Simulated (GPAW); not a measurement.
**BaO (P6_3/mmc): G0W0 on several meshes in GPAW**

How does the mesh move the gap of BaO (P6_3/mmc)?

Method: LDA and many-body steps on it, plane waves, in GPAW 26.7.0.

**1. The structure**

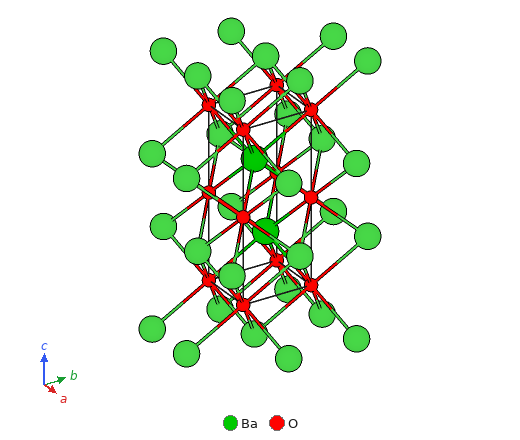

The starting structure, seen slightly off an axis (barium green, oxygen red). Some periodic images of atoms are drawn too.

Coordinates:

```
Ba O
1.0
     3.81863    0.00000    0.00000
    -1.90932    3.30703    0.00000
     0.00000    0.00000    6.65420
Ba O
2 2
Direct
  0.33333 0.66667 0.25000
  0.66667 0.33333 0.75000
  0.00000 0.00000 0.50000
  0.00000 0.00000 0.00000
```

The cell and positions are those that the Materials Project relaxed with its own functionals (PBE, PBE+U or r2SCAN), kept fixed. This is not the form that BaO usually takes at ambient conditions. Spin-orbit coupling is left out unless a step names it.

**2. Empty states on the mesh, 3×3×2 mesh, 396 bands**

This step: GPAW 26.7.0; DFT, LDA, plane waves, PAW.

The sums over transitions need many empty states on a uniform mesh; this step solves for them.

Input file run.py:

```python
import json
import numpy as np
from gpaw.mpi import world
from gpaw import GPAW

calc = GPAW('gs.gpw').fixed_density(kpts={'size': (3, 3, 2), 'gamma': True},
    parallel={'domain': 1, 'band': 1},
    txt='nscf.txt')
calc.diagonalize_full_hamiltonian(nbands=396)
calc.write('full.gpw', mode='all')
res = {}
kpts = calc.get_ibz_k_points()
res['kpts'] = kpts
res['eigenvalues'] = [calc.get_eigenvalues(kpt=k) for k in range(len(kpts))]
res['n_electrons'] = calc.get_number_of_electrons()

if world.rank == 0:
    with open('result.json', 'w') as f:
        json.dump(res, f, default=lambda x: x.tolist())
```

Run with:

```sh
$ mpirun -n 4 gpaw python run.py
```

Numbers of over 12 decimals in the logs are rounded to 6 here.

Output:

```text
Diagonalizing LCAO Hamiltonian
Converting LCAO to pw mode
convergence criteria:
- Maximum integral of absolute [eigenst]ate change: 4e-08 eV^2 / valence electron
maximum number of iterations: 100

SCF iterations
|iter     |     time |      energy | eigst |  dens |
|iter:   1|  |             | +1.73 |       |
|iter:   2|  |             | +0.18 |       |
|iter:   3|  |             | -1.00 |       |
[...]
|iter:  20|  |             | -7.17 |       |
|iter:  21|  |             | -7.36 |       |
|iter:  22|  |             | -7.47c|       |
SCF steps: 22
  __  _  _
 | _ |_)|_||  |
 |__||  | ||/\| - 26.7.0

Input parameters:
  mode=PW(ecut=600.0),
  convergence={'density': 1e-06, 'bands': -3},
  gpts=array([24, 24, 40]),
  kpts=MonkhorstPack(size=(3, 3, 2), gamma=True),
  maxiter=100,
  nbands=24,
  occupations=Occupations(name='fermi-dirac', width=0.001, fixmagmom=False),
  parallel={'domain': 1, 'band': 1},
  xc=XC(name='LDA')
Matrix size: 2829x2829
# Writing to full.gpw (mode='all')
  [... matrices ...]

timing:  # [seconds]
  Total: 40.460  # ━━━━━━━━━━━━━━━━━━━━━━━━━━━━━━━━━━━━━━━━━━━━━━━━━━━━━━━━━━
```

Elapsed: 46 s, on 4 MPI ranks of Arm Neoverse V2, shared host; peak memory 2.7 GiB; 3.1 min of CPU time.

Numbers from this step:

- gap: 2.568 eV
- k of the valence top: 0, 0, 0
- k of the conduction bottom: 0.3333, 0, 0
- least direct gap: 2.715 eV
- k points computed: 6
- lowest point of the top converged band, above the valence top: 146.4272 eV

On this mesh the gap is 2.568 eV.

**3. 3×3×2**

Now the one-shot GW correction: screening in the RPA, then the self-energy of the levels asked for.

This step: G0W0 on LDA, plane waves, PAW.

Input file run.py:

```python
import json
import numpy as np
from gpaw.mpi import world
from gpaw.response.g0w0 import G0W0

gw = G0W0('full.gpw',
    filename='gw',
    kpts=[0, 2],
    bands=(14, 18),
    ecut=48,
    nbands=63,
    integrate_gamma='WS',
    ppa=True)
gw.calculate()
res = {mode: {k: v for k, v in r.items() if k != 'sigma_eskwn'}
       for mode, r in gw.all_results.items()}

if world.rank == 0:
    with open('result.json', 'w') as f:
        json.dump(res, f, default=lambda x: x.tolist())
```

Run with:

```sh
$ mpirun -n 4 gpaw python run.py
```

Output:

```text
Using integrator: PointIntegrator
FrequencyGridDescriptor(from 0.000+0.000j to 0.000+27.211j eV, 2 points)
Nonperiodic BCs:  [False False False]
Using integrator: PointIntegrator
FrequencyGridDescriptor(from 0.000+0.000j to 0.000+27.211j eV, 2 points)
Nonperiodic BCs:  [False False False]
  ___  _ _ _
 |   || | | |
 | | || | | |
 |__ ||_____|
 |___|

BZ k-points: Symmetries present (total): 12

  [... matrices ...]
18 k-points: 3 x 3 x 2 Monkhorst-Pack grid + [0.000000,0.000000,1/4]
6 k-points in the irreducible part of the Brillouin zone
       k-points in crystal coordinates                weights
   0:     0.00000000    0.00000000    0.00000000          1/18
   1:     0.00000000    0.00000000    0.50000000          1/18
   2:     0.33333333    0.00000000    0.00000000          6/18
   3:     0.33333333    0.00000000    0.50000000          6/18
   4:     0.33333333    0.33333333    0.00000000          2/18
   5:     0.33333333    0.33333333    0.50000000          2/18

Distributing spins, k-points and bands (1 x 2 x 4) over 4 processes
Number of blocks: 1

Quasi particle states:
k-points (IBZ indices): [0, 2]
Band range: (14, 18)
  [... matrices ...]
Computational parameters:
Plane wave cut-off: 48 eV
Number of bands: 63
Coulomb cutoff: None
Broadening: 0.1 eV

fxc modes: GW
Kernel: RPA
Using Godby-Needs plasmon-pole approximation:
  Fitting energy: i*E0, E0 = 1.000 Hartree
Summing all q:

Calculating screened Coulomb potential
No Coulomb truncation
FrequencyGridDescriptor(from 0.000+0.000j to 0.000+27.211j eV, 2 points)
Removing empty qpoint cache files...

Calculating chi0 body with:
    Ground state adapter containing:
    Number of spins: 1
    Number of kpoints: 18
    Number of irreducible kpoints: 6
    Number of completely occupied states: 16
    Number of partially occupied states: 16
    Occupied states memory: 5.625 M / cpu

    Linear response parametrization:
    q_c: [0.0, 0.0, 0.0]
    Number of frequency points: 2
    Planewave cutoff: 48.0
    Number of bands: 63
    Number of planewaves: 67
    Broadening (eta): 1e-06
    comm.size: 4
    kncomm.size: 4
    blockcomm.size: 1

    Memory estimate of potentially large arrays:
        chi0_wGG: 0.136993 M / cpu
Integrating chi0 body.

Symmetries of q_c:
    Direct symmetries (Uq -> q): 12
    Indirect symmetries (TUq -> q): 0
In total 12 allowed symmetries.

  [... matrices ...]
6 groups of equivalent kpoints. 66.666667% reduction.

Integral kind: response function
Integrating chi0 head and wings.

Symmetries of q_c:
    Direct symmetries (Uq -> q): 12
    Indirect symmetries (TUq -> q): 0
In total 12 allowed symmetries.

  [... matrices ...]
6 groups of equivalent kpoints. 66.666667% reduction.

Integral kind: response function wings

Calculating chi0 body with:
    Ground state adapter containing:
    Number of spins: 1
    Number of kpoints: 18
    Number of irreducible kpoints: 6
    Number of completely occupied states: 16
    Number of partially occupied states: 16
    Occupied states memory: 5.625 M / cpu

[... the further q-points ...]

Results:
f:      Occupation numbers
eps:     KS-eigenvalues [eV]
vxc:     KS vxc [eV]
exx:     Exact exchange [eV]
sigma:   Self-energies [eV]
dsigma:  Self-energy derivatives
Z:       Renormalization factors
qp:      QP-energies [eV]

k-point 0 (0): (0.000, 0.000, 0.000)                GW
band       f     eps     vxc     exx   sigma  dsigma       Z      qp
                                                                   GW
  14   1.000   6.040 -18.847 -23.913   4.891  -0.310   0.763   5.907
  15   1.000   6.910 -19.995 -24.660   4.705  -0.301   0.769   6.940
  16   0.000   9.842 -11.048  -6.228  -3.573  -0.183   0.845  10.896
  17   0.000  10.720 -12.889  -8.188  -3.084  -0.214   0.824  12.053

k-point 1 (2): (0.333, 0.000, 0.000)                GW
band       f     eps     vxc     exx   sigma  dsigma       Z      qp
                                                                   GW
  14   1.000   6.481 -19.472 -24.278   4.708  -0.299   0.770   6.405
  15   1.000   6.762 -19.959 -24.688   4.732  -0.300   0.769   6.764
  16   0.000   9.477 -10.801  -5.919  -3.452  -0.182   0.846  10.686
  17   0.000  11.606 -13.793  -8.873  -3.127  -0.216   0.823  13.082
```

The job ended after 9.8 s (4 MPI ranks; peak memory 1.3 GiB; 39 s of CPU time).

This step gave:

```yaml
g0w0_gap_on_the_points_computed: 3.746 eV
least_direct_g0w0_gap_on_the_computed_points: 3.923 eV
z_at_the_valence_top: 0.7685
z_at_the_conduction_bottom: 0.8457
starting_gap_on_the_mesh: 2.568 eV
k_of_the_valence_top: 0, 0, 0
k_of_the_conduction_bottom: 0.3333, 0, 0
```

The gap on the mesh goes from 2.57 eV to 3.75 eV, a correction of +1.18 eV.

**4. Empty states on the mesh, 6×6×4 mesh, 73 bands**

This step: DFT, LDA, plane waves, PAW.

Input file run.py:

```python
import json
import numpy as np
from gpaw.mpi import world
from gpaw import GPAW

calc = GPAW('gs.gpw').fixed_density(kpts={'size': (6, 6, 4), 'gamma': True},
    nbands=85,
    convergence={'bands': 73},
    txt='nscf.txt')
calc.write('full.gpw', mode='all')
res = {}
kpts = calc.get_ibz_k_points()
res['kpts'] = kpts
res['eigenvalues'] = [calc.get_eigenvalues(kpt=k) for k in range(len(kpts))]
res['n_electrons'] = calc.get_number_of_electrons()

if world.rank == 0:
    with open('result.json', 'w') as f:
        json.dump(res, f, default=lambda x: x.tolist())
```

Run with:

```sh
$ mpirun -n 4 gpaw python run.py
```

Output:

```text
Diagonalizing LCAO Hamiltonian
Converting LCAO to pw mode
convergence criteria:
- Maximum integral of absolute [eigenst]ate change: 4e-08 eV^2 / valence electron
maximum number of iterations: 100

SCF iterations
|iter     |     time |      energy | eigst |  dens |
|iter:   1|  |             | +3.86 |       |
|iter:   2|  |             | +2.63 |       |
|iter:   3|  |             | +1.50 |       |
[...]
|iter:  11|  |             | -6.13 |       |
|iter:  12|  |             | -6.82 |       |
|iter:  13|  |             | -7.41c|       |
SCF steps: 13
  __  _  _
 | _ |_)|_||  |
 |__||  | ||/\| - 26.7.0

Input parameters:
  mode=PW(ecut=600.0),
  convergence={'bands': 73},
  gpts=array([24, 24, 40]),
  kpts=MonkhorstPack(size=(6, 6, 4), gamma=True),
  maxiter=100,
  nbands=85,
  occupations=Occupations(name='fermi-dirac', width=0.001, fixmagmom=False),
  parallel={},
  xc=XC(name='LDA')
# Writing to full.gpw (mode='all')
  [... matrices ...]

timing:  # [seconds]
  Total: 0.054  # ━━━━━━━━━━━━━━━━━━━━━━━━━━━━━━━━━━━━━━━━━━━━━━━━━━━━━━━━━━━
```

It took 33 s on 4 MPI ranks; peak memory 0.89 GiB; 2.2 min of CPU time.

This step gave:

```yaml
gap: 2.300 eV
k_of_the_valence_top: 0, 0, 0
k_of_the_conduction_bottom: 0.5, 0.5, 0
least_direct_gap: 2.367 eV
k_points_computed: 24
lowest_point_of_the_top_converged_band_above_the_valence_top: 37.41 eV
```

On this mesh the gap is 2.300 eV.

**5. 6×6×4**

This step: G0W0 on LDA, plane waves, PAW.

Input file run.py:

```python
import json
import numpy as np
from gpaw.mpi import world
from gpaw.response.g0w0 import G0W0

gw = G0W0('full.gpw',
    filename='gw',
    kpts=[0, 21],
    bands=(14, 18),
    ecut=48,
    nbands=63,
    integrate_gamma='WS',
    ppa=True)
gw.calculate()
res = {mode: {k: v for k, v in r.items() if k != 'sigma_eskwn'}
       for mode, r in gw.all_results.items()}

if world.rank == 0:
    with open('result.json', 'w') as f:
        json.dump(res, f, default=lambda x: x.tolist())
```

Run with:

```sh
$ mpirun -n 4 gpaw python run.py
```

Output:

```text
Using integrator: PointIntegrator
FrequencyGridDescriptor(from 0.000+0.000j to 0.000+27.211j eV, 2 points)
Nonperiodic BCs:  [False False False]
Using integrator: PointIntegrator
FrequencyGridDescriptor(from 0.000+0.000j to 0.000+27.211j eV, 2 points)
Nonperiodic BCs:  [False False False]
  ___  _ _ _
 |   || | | |
 | | || | | |
 |__ ||_____|
 |___|

BZ k-points: Symmetries present (total): 12

  [... matrices ...]
144 k-points: 6 x 6 x 4 Monkhorst-Pack grid + [1/12,1/12,1/8]
24 k-points in the irreducible part of the Brillouin zone
       k-points in crystal coordinates                weights
   0:     0.00000000    0.00000000    0.00000000          1/144
   1:     0.00000000    0.00000000    0.25000000          2/144
   2:     0.00000000    0.00000000    0.50000000          1/144
[...]
9:     0.33333333   -0.16666667    0.50000000          6/144
          ...
  23:     0.50000000    0.50000000    0.50000000          3/144

Distributing spins, k-points and bands (1 x 2 x 4) over 4 processes
Number of blocks: 1

Quasi particle states:
k-points (IBZ indices): [0, 21]
Band range: (14, 18)
  [... matrices ...]
Computational parameters:
Plane wave cut-off: 48 eV
Number of bands: 63
Coulomb cutoff: None
Broadening: 0.1 eV

fxc modes: GW
Kernel: RPA
Using Godby-Needs plasmon-pole approximation:
  Fitting energy: i*E0, E0 = 1.000 Hartree
Summing all q:

Calculating screened Coulomb potential
No Coulomb truncation
FrequencyGridDescriptor(from 0.000+0.000j to 0.000+27.211j eV, 2 points)
Removing empty qpoint cache files...

Calculating chi0 body with:
    Ground state adapter containing:
    Number of spins: 1
    Number of kpoints: 144
    Number of irreducible kpoints: 24
    Number of completely occupied states: 16
[...]
q_c: [1.3877787807814457e-17, 1.3877787807814457e-17, 0.0]
    Number of frequency points: 2
    Planewave cutoff: 48.0
    Number of bands: 63
    Number of planewaves: 67
    Broadening (eta): 1e-06
    comm.size: 4
    kncomm.size: 4
    blockcomm.size: 1

    Memory estimate of potentially large arrays:
        chi0_wGG: 0.136993 M / cpu
Integrating chi0 body.

Symmetries of q_c:
    Direct symmetries (Uq -> q): 12
    Indirect symmetries (TUq -> q): 0
In total 12 allowed symmetries.

  [... matrices ...]
24 groups of equivalent kpoints. 83.333333% reduction.

Integral kind: response function
Integrating chi0 head and wings.

Symmetries of q_c:
    Direct symmetries (Uq -> q): 12
    Indirect symmetries (TUq -> q): 0
In total 12 allowed symmetries.

  [... matrices ...]
24 groups of equivalent kpoints. 83.333333% reduction.

Integral kind: response function wings

Calculating chi0 body with:
    Ground state adapter containing:
    Number of spins: 1
    Number of kpoints: 144
    Number of irreducible kpoints: 24
    Number of completely occupied states: 16
    Number of partially occupied states: 16
[... the further q-points ...]

Results:
f:      Occupation numbers
eps:     KS-eigenvalues [eV]
vxc:     KS vxc [eV]
exx:     Exact exchange [eV]
sigma:   Self-energies [eV]
dsigma:  Self-energy derivatives
Z:       Renormalization factors
qp:      QP-energies [eV]

k-point 0 (0): (0.000, 0.000, 0.000)                GW
band       f     eps     vxc     exx   sigma  dsigma       Z      qp
                                                                   GW
  14   1.000   6.040 -18.847 -23.893   4.860  -0.306   0.766   5.898
  15   1.000   6.910 -19.995 -24.660   4.695  -0.298   0.770   6.933
  16   0.000   9.842 -11.048  -6.295  -3.500  -0.181   0.847  10.902
[...]
k-point 1 (21): (0.500, 0.500, 0.000)                GW
band       f     eps     vxc     exx   sigma  dsigma       Z      qp
                                                                   GW
[...]
16   0.000   9.209 -10.718  -5.914  -3.374  -0.180   0.848  10.422
  17   0.000  11.689 -11.838  -6.762  -3.425  -0.181   0.847  13.086
```

It took 2.3 min on 4 MPI ranks; peak memory 2.1 GiB; 9.2 min of CPU time.

Numbers from this step:

```yaml
g0w0_gap_on_the_points_computed: 3.489 eV
least_direct_g0w0_gap_on_the_computed_points: 3.578 eV
z_at_the_valence_top: 0.7703
z_at_the_conduction_bottom: 0.8477
starting_gap_on_the_mesh: 2.300 eV
k_of_the_valence_top: 0, 0, 0
k_of_the_conduction_bottom: 0.5, 0.5, 0
```

Against G0W0 in GPAW (3×3×2 mesh, 63 bands, screening to 48 eV, Godby-Needs plasmon pole), the gap moves by −0.257 eV.

**6. Side by side**

Times are wall times on 4 MPI ranks of Arm Neoverse V2, shared host, good to a factor of about two.

| run | mesh | bands | screening cutoff (eV) | DFT gap (eV) | gap on the mesh (eV) | direct (eV) | time |
| --- | --- | --- | --- | --- | --- | --- | --- |
| 3×3×2 | 3×3×2 | 63 | 48 | 2.568 | 3.746 | 3.923 | 9.8 s |
| 6×6×4 | 6×6×4 | 63 | 48 | 2.300 | 3.489 | 3.578 | 2.3 min |

**7. Summary of results**

| Quantity | Value |
| --- | --- |
| 3×3×2 | 3.746 eV |
| 6×6×4 | 3.489 eV |
| known limits | not at the basis limit; no spin-orbit coupling; coarse k mesh |

**Reading.** 6×6×4: −0.257 eV against 3×3×2, −0.268 eV of it in the start. Bands and cutoff are finite, so the gap is not at the basis limit. The miss can reach some tenths of an eV and take either sign; the mesh is an error of its own. These stock PAW sets were not made for GW. In the G0W0 runs levels were corrected at 2 k points alone, so a gap called «on the mesh» is the least over those, and an edge elsewhere would be missed. A denser mesh or path gives a starting gap of 2.30 eV: the GW mesh misses a band edge, so its gaps are not the fundamental one. The 3×3×2 mesh is coarse for this cell, which bears on the long-range parts of exchange and screening. The many-body steps are scalar-relativistic: spin-orbit coupling is not in them.

[Paths, hosts, dates, memory and timing lines, banners, echoed tables and standing remarks are left out of the program output.]

[Logs are printed without paths, hosts, clocks, repeated set-up lines and the standing remarks that a program may print on its own settings, such as how far it seeks lower states.]

[Runs of the session that timed out or met a known fault of the program may be left out.]

[Hosts, paths, dates, database ids (printed as entryN), source tags and the programs' standing remarks are cut or masked in the printed files.]
